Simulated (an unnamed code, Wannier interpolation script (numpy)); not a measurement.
# Strain and the Hall conductivities of ZrIr

Aim: follow the Hall conductivities of ZrIr as the cell is strained.

Main program and level: unnamed code; LDA, plane waves, spinors with spin–orbit coupling; Wannier interpolation.

### Step 1. The structure

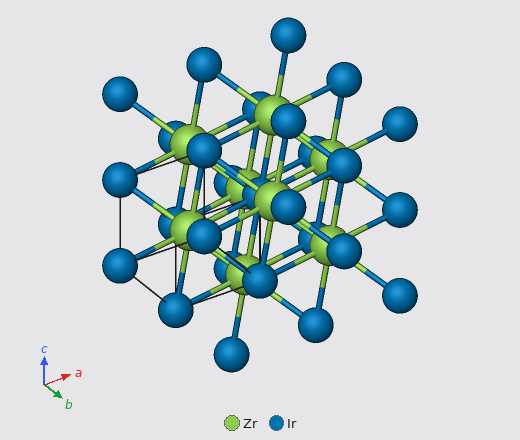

Start, viewed from a free direction; zirconium green, iridium blue. 2×2×2 cells are drawn. Some periodic images of atoms are drawn too.

The cell is taken from the Crystallography Open Database. 

### Step 2. The state with spin–orbit coupling, the unnamed code

Without spin–orbit coupling the spin Hall conductivity of a non-magnetic crystal vanishes, so the run uses two-component states. It also sets the energy scale for the windows of the Wannier step. A path through the zone is solved too, as a test for the model.

Contents of input.yaml:

```yaml
crystal:
  lattice:
    - [3.318, 0.0, 0.0]
    - [0.0, 3.318, 0.0]
    - [0.0, 0.0, 3.318]
  atoms:
    - { symbol: Zr, position: [0.5, 0.5, 0.5] }
    - { symbol: Ir, position: [0.0, 0.0, 0.0] }
kpoints:
  mp_grid: { grid: [6, 6, 6] }
  band_path:
    path:
      - [0.0, 0.0, 0.0]
      - [0.0, 0.5, 0.0]
      - [0.5, 0.5, 0.0]
      - [0.0, 0.0, 0.0]
      - [0.5, 0.5, 0.5]
      - [0.0, 0.5, 0.0]
    npoints: 15
scf:
  occupations: { method: fermi_dirac, width: 0.05 }
  n_extra_bands: 25
  max_iter: 120
hamiltonian:
  xc: lda
magnetization:
  noncollinear: true
  spin_orbit: true
output:
  write_bands: true
  eigenvalues: true
checkpoint:
  write: ck
```

On the command line:

```console
> dft run input.yaml --threads 2 --pin off --max-ram 5120MiB --backend cpu --events-out ev --progress --plain --runs-dir out
```

Numbers of over 12 decimals in the logs are rounded to 6 here.

What it wrote:

```text
scf.n_extra_bands = 25 over 29 filled bands (N_el = 29.0): the run solves 54 bands
Engine: dft, aarch64-unknown-linux-gnu
Pseudopotentials: kind: paw_fr
Pseudopotential: Zr, paw_fr, valence charge 12, recommended cutoff 420 eV (normal), Zr.paw#standard-fr
Pseudopotential: Ir, paw_fr, valence charge 17, recommended cutoff 420 eV (normal), Ir.paw#standard-fr
Functional definition: SPW92
[...]
k-point 0: bands = [... 25 lower, 16.1970, 16.8178, 16.8178, 20.0839, 20.0839, 20.0839, 20.0839, 22.8778, ... 21 higher]
  k-point 1: bands = [... 25 lower, 16.2635, 16.8531, 16.8531, 19.5022, 19.5022, 20.2297, 20.2297, 21.3085, ... 21 higher]
  k-point 2: bands = [... 25 lower, 16.3708, 17.0659, 17.0659, 18.2473, 18.2473, 19.5023, 19.5023, 19.9410, ... 21 higher]
  k-point 19: bands = [... 25 lower, 16.5574, 16.5574, 16.5574, 18.2470, 18.2470, 18.2470, 18.2470, 21.4423, ... 21 higher]
[key lines of the parts left out:]
SCF converged after 8 iterations
Magnetization: |M| = 0.0000 μB,  M = (+0.0000, +0.0000, +0.0000) μB
Free energy (F): -15773.767675 eV
Fermi energy:    18.605967 eV
```

It took 22 s on 2 threads of Arm Neoverse N1, shared host; peak memory 0.46 GiB.

Read from the output:

```yaml
fermi_energy: 18.61 eV
```

The run, held to time reversal, converged; its Fermi energy lies at 18.61 eV on this program's zero.

### Step 3. Overlaps and projections

The dense sums are done on a tight-binding model made from this coarse mesh. The frozen window covers the Fermi energy, where the model has to be best; the outer window reaches high to give the trial orbitals states to project on.

Trial orbitals: Zr 5s, Zr 5p, Zr 4d, Ir 6s, Ir 6p and Ir 5d (36 spinor functions). The windows are counted from the Fermi energy of the run before: outer to 35.9 eV above it, frozen to 3.0 eV.

input.yaml, the sections that differ from step 2:

```yaml
kpoints:
  mp_grid: { grid: [6, 6, 6] }
checkpoint:
  read: ck
output:
  wannier:
    kmesh: [4, 4, 4]
    projections:
      - { species: Zr, l: s, shell: 5 }
      - { species: Zr, l: p, shell: 5 }
      - { species: Zr, l: d, shell: 4 }
      - { species: Ir, l: s, shell: 6 }
      - { species: Ir, l: p, shell: 6 }
      - { species: Ir, l: d, shell: 5 }
    seedname: w
    disentanglement: { window: [10.47, 54.48], frozen_window: [10.47, 21.61] }
# crystal, scf, hamiltonian, magnetization: as in step 2
```

What it wrote:

```text
Zr: the file doesn't list 5p, so it is added from the neutral free atom; the dataset's partial waves leave at most 3.6e-4 of an orbital's norm unspanned inside its sphere
Ir: the file doesn't list 6p, so it is added from the neutral free atom; the dataset's partial waves leave at most 2.8e-2 of an orbital's norm unspanned inside its sphere
[...]
Crystal: 2 atoms, lattice volume = 36.528 Å³
[...]
k-point 0: bands = [... 25 lower, 16.1970, 16.8178, 16.8178, 20.0839, 20.0839, 20.0839, 20.0839, 22.8778, ... 21 higher]
  k-point 1: bands = [... 25 lower, 16.2635, 16.8531, 16.8531, 19.5022, 19.5022, 20.2297, 20.2297, 21.3085, ... 21 higher]
  k-point 2: bands = [... 25 lower, 16.3708, 17.0659, 17.0659, 18.2473, 18.2473, 19.5023, 19.5023, 19.9410, ... 21 higher]
  k-point 19: bands = [... 25 lower, 16.5574, 16.5574, 16.5574, 18.2469, 18.2469, 18.2469, 18.2469, 21.4423, ... 21 higher]
[key lines of the parts left out:]
SCF converged after 3 iterations
Magnetization: |M| = 0.0000 μB,  M = (+0.0000, +0.0000, +0.0000) μB
Free energy (F): -15773.767675 eV
Fermi energy:    18.605954 eV
```

It took 47 s on 2 threads; peak memory 0.7 GiB; 90 s of CPU time.

The run warns that some states missed the solver's threshold; the test on the path below shows whether that reached the model.

The run wrote the overlaps, projections and energies for the next step.

### Step 4. Berry-phase sums

The spin Berry curvature peaks sharply where spin–orbit coupling splits states near the Fermi energy, so the sum is repeated on finer meshes, and a temperature smooths the occupation step.

A script picks the subspace from the projections, lowers the spread by a short descent, and takes spin and orbital operators from the orthonormalised projections. Pairs of states closer than 0.02 eV are damped in the spin and orbital sums (the key broadening serves the optics alone). Meshes are rounded to multiples of the Wannier mesh, and the results are averaged over the point group, which imposes its zeros and equalities. The tops of the windows are set anew from the energies on the Wannier mesh. 

Contents of berry.in:

```
seed = w
model = projections
fermi_energy = 18.60597
temperature = 300
threads = 2
electrons = 13
meshes = 20 20 20  44 44 44  64 64 64
reduce_mesh = true
outer_window = 10.47 53.32
frozen_window = 10.47 21.61
subspace_iterations = 15
spread_steps = 150
start = atomic
broadening = 0.2
bands_file = bands.tsv
path = 0 0 0  0 0.5 0  0.5 0.5 0  0 0 0  0.5 0.5 0.5  0 0.5 0
check_window = 1.5
```

On the command line:

```console
> python berry.py berry.in
```

What it wrote:

```text
Wannier interpolation of Berry-phase quantities

 bands 88, functions 36, k-points 64 (4 4 4), neighbours 6
 states in the outer window: 62 to 70; frozen: 16 to 22
 subspace: Omega_I = 34.8638 A^2 after 15 iterations; least singular value of the projections 5.87e-02; spread descent 42 steps; share on the trial orbitals 0.9859
 total spread 56.1048 A^2
   n      centre (A)                     spread (A^2)
   1    1.6590    1.6590    1.6590     1.8233
   2    1.6590    1.6590    1.6590     1.8233
   3    1.6590    1.6590    1.6590     2.4113
   4    1.6590    1.6590    1.6590     2.4113
   5    1.6590    1.6590    1.6590     2.4119
   6    1.6590    1.6590    1.6590     2.4119
[...]
sums are averaged over 96 operations of the point group (48 with time reversal)
 Fermi level of the model for 13 electrons at 300 K: 18.7567 eV (+151 meV from the typed one)

 bands on the path within 1.5 eV of the Fermi level: miss against the run's own, r.m.s. 19.0 meV, largest 79 meV (852 levels)
 model ready after 16 s

 anomalous Hall conductivity at the Fermi level (S/cm)
   mesh            T = 0: yz          zx          xy    |  T: yz          zx          xy       seconds   points summed
   20   20   20          0.0         0.0         0.0  |         0.0         0.0         0.0      20.2      8000
   44   44   44          0.0         0.0         0.0  |         0.0         0.0         0.0       9.3      3584
   64   64   64          0.0         0.0         0.0  |         0.0         0.0         0.0      26.4     10560
 mesh 20 20 20: spin Hall z:xy x:yz y:zx     590.1     590.1     590.1; orbital    2249.6    2249.6    2249.6; Nernst   0.000   0.000   0.000
 mesh 44 44 44: spin Hall z:xy x:yz y:zx     600.6     600.6     600.6; orbital    2242.9    2242.9    2242.9; Nernst   0.000   0.000   0.000
 mesh 64 64 64: spin Hall z:xy x:yz y:zx     601.4     601.4     601.4; orbital    2240.7    2240.7    2240.7; Nernst   0.000   0.000   0.000
 largest part removed by the averaging on the shifted mesh 20 20 20 (noise of model and mesh): ahc 0, shc 21, ohc 26

 at the Fermi level, T = 300 K: states below 13.002, density of states 1.978 /eV a cell
[...]
plasma energies xx yy zz (eV):    6.573    6.573    6.573
[...]
spin Hall conductivity ((hbar/e) S/cm); rows current, columns field
   x         0.0        0.0        0.0
             0.0        0.0      601.4
             0.0     -601.4        0.0
   y         0.0        0.0     -601.4
             0.0        0.0        0.0
           601.4        0.0        0.0
   z         0.0      601.4        0.0
          -601.4        0.0        0.0
             0.0        0.0        0.0
 orbital (atom-centred) Hall conductivity ((hbar/e) S/cm); rows current, columns field
   x         0.0        0.0        0.0
             0.0        0.0     2240.7
             0.0    -2240.7        0.0
   y         0.0        0.0    -2240.7
             0.0        0.0        0.0
          2240.7        0.0        0.0
   z         0.0     2240.7        0.0
         -2240.7        0.0        0.0
             0.0        0.0        0.0
[...]
done after 72 s
```

Wall time 72 s (2 threads); peak memory 0.34 GiB; 2.2 min of CPU time.

Counting electrons on the dense mesh moves the Fermi energy by +151 meV from the typed one; the mesh and smearing of the self-consistent run and the miss of the model all enter. All sums of the script use the moved value.

The model follows the run's bands within 1.5 eV of the Fermi energy to 19 meV r.m.s. and 79 meV at worst, inside the 50 and 400 meV that were set as limits.

On the meshes from coarse to fine the spin Hall component z:xy at 300 K reads 590, 601 and 601 (hbar/e) S/cm. The last step changes it by under 1 %, so at the Fermi energy the sum has settled for this model.

T = 300 K, mesh [64, 64, 64]. Spin Hall conductivity, z:xy = x:yz = y:zx against shift of the Fermi energy, zero at the neutral filling:

| shift of the Fermi energy (eV) | spin Hall conductivity, z:xy = x:yz = y:zx ((hbar/e) S/cm) |
| --- | --- |
| -1.4 | 317 |
| -1.2 | 311 |
| -1.0 | 343 |
| -0.8 | 476 |
| -0.6 | 973 |
| -0.4 | 1094 |
| -0.2 | 767 |
| 0.0 | 601 |
| 0.2 | 550 |
| 0.4 | 528 |
| 0.6 | 486 |
| 0.8 | 378 |
| 1.0 | 508 |
| 1.2 | 835 |
| 1.4 | 676 |

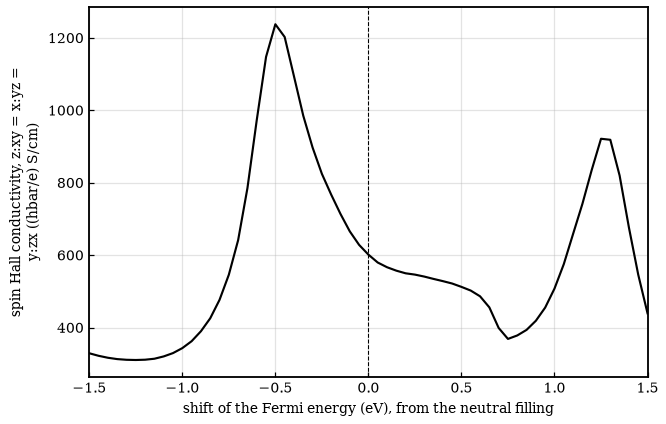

Spin Hall conductivity, z:xy = x:yz = y:zx, plotted against shift of the Fermi energy.

### Step 5. SCF on spinors, the unnamed code

The cell is changed (volume strain -0.060, counted from the unstrained cell), and the chain is run anew.

The cell differs from the one that the last finished run ended in (a 3.318 → 3.250 Å, b 3.318 → 3.250 Å, c 3.318 → 3.250 Å).

input.yaml, the sections that differ from step 3:

```yaml
crystal:
  lattice:
    - [3.25026671, 0.0, 0.0]
    - [0.0, 3.25026671, 0.0]
    - [0.0, 0.0, 3.25026671]
  atoms:
    - { symbol: Zr, position: [0.5, 0.5, 0.5] }
    - { symbol: Ir, position: [0.0, 0.0, 0.0] }
kpoints:
  mp_grid: { grid: [7, 7, 7] }
  band_path:
    path:
      - [0.0, 0.0, 0.0]
      - [0.0, 0.5, 0.0]
      - [0.5, 0.5, 0.0]
      - [0.0, 0.0, 0.0]
      - [0.5, 0.5, 0.5]
      - [0.0, 0.5, 0.0]
    npoints: 15
output:
  write_bands: true
  eigenvalues: true
checkpoint:
  write: ck
# scf, hamiltonian, magnetization: as in step 3
```

On the command line:

```console
> dft run input.yaml --threads 2 --pin off --max-ram 5120MiB --backend cpu --events-out ev --progress --plain --runs-dir out
```

What it wrote:

```text
[...]
Crystal: 2 atoms, lattice volume = 34.337 Å³
Basis set: ecut = 420 eV, 691 PW (Γ)
Bands: 54, of which v1, the nominal top of the filled ones, is band 29 counted from 1 (28 counted from 0)
Symmetry: 48 space group operations + 48 with time reversal
[...]
k-points: 20 of 343
Projection manifold: j_resolved (fully-relativistic pseudo-atomic orbitals)
[...]
k-point 0: bands = [... 25 lower, 17.4039, 18.0323, 18.0323, 21.6191, 21.6191, 21.6191, 21.6191, 24.7103, ... 21 higher]
  k-point 1: bands = [... 25 lower, 17.4580, 18.0562, 18.0562, 21.1264, 21.1264, 21.7631, 21.7631, 23.2491, ... 21 higher]
  k-point 2: bands = [... 25 lower, 17.5501, 18.2171, 18.2171, 19.9893, 19.9893, 21.3921, 21.3921, 21.8641, ... 21 higher]
  k-point 19: bands = [... 25 lower, 17.5963, 17.6612, 17.6612, 19.7954, 19.7954, 19.9343, 19.9343, 24.0714, ... 21 higher]
[key lines of the parts left out:]
SCF converged after 11 iterations
Magnetization: |M| = 0.0000 μB,  M = (+0.0000, +0.0000, +0.0000) μB
Free energy (F): -15773.787413 eV
Fermi energy:    20.180868 eV
```

The job ended after 22 s (2 threads; peak memory 0.45 GiB; 44 s of CPU time).

Numbers from this step:

```
Fermi energy : 20.18 eV
```

The run, held to time reversal, converged; its Fermi energy lies at 20.18 eV on this program's zero.

### Step 6. Wannier functions

The Wannier step is made anew for this run.

Trial orbitals: Zr 5s, Zr 5p, Zr 4d, Ir 6s, Ir 6p and Ir 5d (36 spinor functions). The windows are counted from the Fermi energy of the run before: outer to 37.4 eV above it, frozen to 3.0 eV.

input.yaml, the sections that differ from step 5:

```yaml
kpoints:
  mp_grid: { grid: [7, 7, 7] }
checkpoint:
  read: ck
output:
  wannier:
    kmesh: [4, 4, 4]
    projections:
      - { species: Zr, l: s, shell: 5 }
      - { species: Zr, l: p, shell: 5 }
      - { species: Zr, l: d, shell: 4 }
      - { species: Ir, l: s, shell: 6 }
      - { species: Ir, l: p, shell: 6 }
      - { species: Ir, l: d, shell: 5 }
    seedname: w
    disentanglement: { window: [11.58, 57.56], frozen_window: [11.58, 23.18] }
# crystal, scf, hamiltonian, magnetization: as in step 5
```

What it wrote:

```text
[...]
Crystal: 2 atoms, lattice volume = 34.337 Å³
Basis set: ecut = 420 eV, 691 PW (Γ)
Bands: 54, of which v1, the nominal top of the filled ones, is band 29 counted from 1 (28 counted from 0)
Symmetry: 48 space group operations + 48 with time reversal
[...]
k-points: 20 of 343
Projection manifold: j_resolved (fully-relativistic pseudo-atomic orbitals)
[...]
k-point 0: bands = [... 25 lower, 17.4039, 18.0323, 18.0323, 21.6191, 21.6191, 21.6191, 21.6191, 24.7103, ... 21 higher]
  k-point 1: bands = [... 25 lower, 17.4580, 18.0562, 18.0562, 21.1264, 21.1264, 21.7631, 21.7631, 23.2491, ... 21 higher]
  k-point 2: bands = [... 25 lower, 17.5501, 18.2171, 18.2171, 19.9893, 19.9893, 21.3921, 21.3921, 21.8641, ... 21 higher]
  k-point 19: bands = [... 25 lower, 17.5963, 17.6612, 17.6612, 19.7954, 19.7954, 19.9343, 19.9343, 24.0714, ... 21 higher]
[key lines of the parts left out:]
SCF converged after 3 iterations
Magnetization: |M| = 0.0000 μB,  M = (+0.0000, +0.0000, +0.0000) μB
Free energy (F): -15773.787413 eV
Fermi energy:    20.180870 eV
```

The job ended after 45 s (2 threads; peak memory 0.68 GiB).

The run warns that some states missed the solver's threshold; the test on the path below shows whether that reached the model.

The run wrote the overlaps, projections and energies for the next step.

### Step 7. Interpolation on dense meshes

The script again builds its own model from the overlaps and sums it.

Contents of berry.in:

```
seed = w
model = projections
fermi_energy = 20.18087
temperature = 300
threads = 2
electrons = 13
meshes = 20 20 20  44 44 44  64 64 64
reduce_mesh = true
outer_window = 11.58 56.63
frozen_window = 11.58 23.18
subspace_iterations = 15
spread_steps = 150
start = atomic
l_leaves_out = 2 5  # p shells of the metals
broadening = 0.1
bands_file = bands.tsv
path = 0 0 0  0 0.5 0  0.5 0.5 0  0 0 0  0.5 0.5 0.5  0 0.5 0
check_window = 1.5
```

On the command line:

```console
> python berry.py berry.in
```

What it wrote:

```text
Wannier interpolation of Berry-phase quantities

 bands 88, functions 36, k-points 64 (4 4 4), neighbours 6
 states in the outer window: 62 to 70; frozen: 16 to 22
 subspace: Omega_I = 34.1768 A^2 after 15 iterations; least singular value of the projections 5.22e-02; spread descent 41 steps; share on the trial orbitals 0.9851
 total spread 54.8226 A^2
   n      centre (A)                     spread (A^2)
   1    1.6251    1.6251    1.6251     1.8240
   2    1.6251    1.6251    1.6251     1.8240
   3    1.6251    1.6251    1.6251     2.3436
   4    1.6251    1.6251    1.6252     2.3436
   5    1.6251    1.6251    1.6251     2.3436
   6    1.6251    1.6251    1.6251     2.3436
[...]
sums are averaged over 96 operations of the point group (48 with time reversal)
 Fermi level of the model for 13 electrons at 300 K: 20.1922 eV (+11 meV from the typed one)

 bands on the path within 1.5 eV of the Fermi level: miss against the run's own, r.m.s. 22.5 meV, largest 97 meV (786 levels)
 model ready after 16 s

 anomalous Hall conductivity at the Fermi level (S/cm)
   mesh            T = 0: yz          zx          xy    |  T: yz          zx          xy       seconds   points summed
   20   20   20          0.0         0.0         0.0  |         0.0         0.0         0.0      20.5      8000
   44   44   44          0.0         0.0         0.0  |         0.0         0.0         0.0       9.3      3584
   64   64   64          0.0         0.0         0.0  |         0.0         0.0         0.0      26.9     10560
 mesh 20 20 20: spin Hall z:xy x:yz y:zx     576.2     576.2     576.2; orbital    1975.2    1975.2    1975.2; Nernst   0.000   0.000   0.000
 mesh 44 44 44: spin Hall z:xy x:yz y:zx     586.9     586.9     586.9; orbital    1969.7    1969.7    1969.7; Nernst   0.000   0.000   0.000
 mesh 64 64 64: spin Hall z:xy x:yz y:zx     589.0     589.0     589.0; orbital    1966.7    1966.7    1966.7; Nernst   0.000   0.000   0.000
 largest part removed by the averaging on the shifted mesh 20 20 20 (noise of model and mesh): ahc 0, shc 12, ohc 36

 at the Fermi level, T = 300 K: states below 13.003, density of states 1.815 /eV a cell
[...]
plasma energies xx yy zz (eV):    7.082    7.082    7.082
[...]
spin Hall conductivity ((hbar/e) S/cm); rows current, columns field
   x         0.0        0.0        0.0
             0.0        0.0      589.0
             0.0     -589.0        0.0
   y         0.0        0.0     -589.0
             0.0        0.0        0.0
           589.0        0.0        0.0
   z         0.0      589.0        0.0
          -589.0        0.0        0.0
             0.0        0.0        0.0
 orbital (atom-centred) Hall conductivity ((hbar/e) S/cm); rows current, columns field
   x         0.0        0.0        0.0
             0.0        0.0     1966.7
             0.0    -1966.7        0.0
   y         0.0        0.0    -1966.7
             0.0        0.0        0.0
          1966.7        0.0        0.0
   z         0.0     1966.7        0.0
         -1966.7        0.0        0.0
             0.0        0.0        0.0
[...]
done after 73 s
```

Run time: 73 s. Hardware: 2 threads; peak memory 0.34 GiB; 2.2 min of CPU time.

The model follows the run's bands within 1.5 eV of the Fermi energy to 22 meV r.m.s. and 97 meV at worst, inside the 50 and 400 meV that were set as limits.

On the meshes from coarse to fine the spin Hall component z:xy at 300 K reads 576, 587 and 589 (hbar/e) S/cm. The last step changes it by under 1 %, so at the Fermi energy the sum has settled for this model.

[end of part 1 of 2]

[Logs and program files are shortened in this print: banners, set-up blocks, solver, clock and traceback lines can be left out without a mark of their own.]

[Logs are printed without paths, hosts, clocks, repeated set-up lines and the standing remarks that a program may print on its own settings, such as how far it seeks lower states.]

[Hosts, paths, dates, database ids (printed as entryN), source tags and the programs' standing remarks are cut or masked in the printed files.]

[Where a cell is said to come from a database of computed structures, the database is the Materials Project.]

[Lattice constants of own cells that a recipe calls measured were typed without a cited source.]
